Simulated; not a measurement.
# Majority and minority bands of monolayer MnGa₂S₄

A single sheet of MnGa₂S₄, cut from the crystal (space group R3m), with relaxed atoms (a = 3.745 Å in the plane). The run ends with a net moment of 4.4 μB a cell. Computed with PBEsol (a plane-wave cutoff of 420 eV and 12 × 12 × 1 k-points). Zero is the Fermi level.

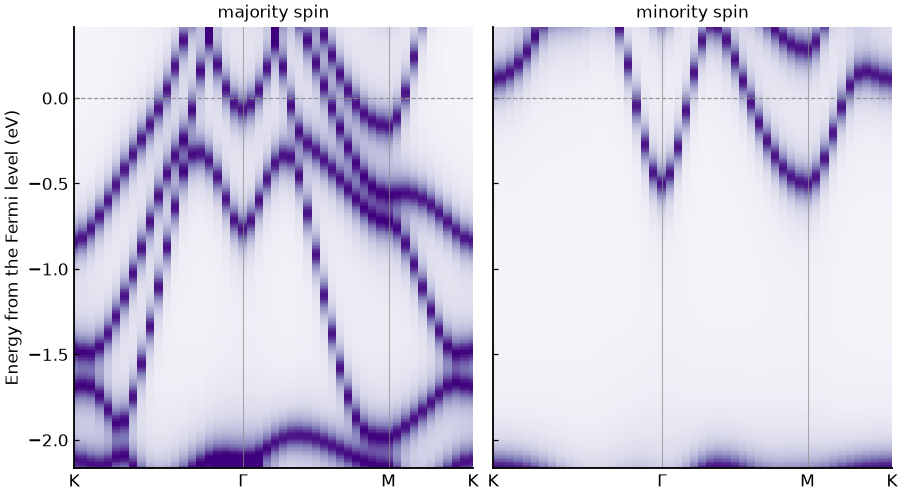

Both spins have states at or near the Fermi level along this path. At Γ, 4 majority and 1 minority levels are filled in the window shown. The state was reached from one start with parallel moments; other magnetic orders weren't compared here. Without a Hubbard U or exact exchange the splitting between the spins often comes out too small in compounds of this kind. For this picture levels are drawn 120 meV wide (full width at half height), and joined by number between the computed points, so a crossing can look like a narrow gap; dark means much weight. Whether MnGa₂S₄ takes this crystal structure at room conditions isn't tested here. Spin–orbit coupling is left out.

The run (SCF, states at listed k-points, fields at the nuclei and DOS, PBEsol, spin-polarised, MnGa2S4, 7 atoms, k-mesh 12×12×1, cutoff 420 eV) took 16 s on 4 threads of AMD EPYC 9R45 (Zen 5), shared host.
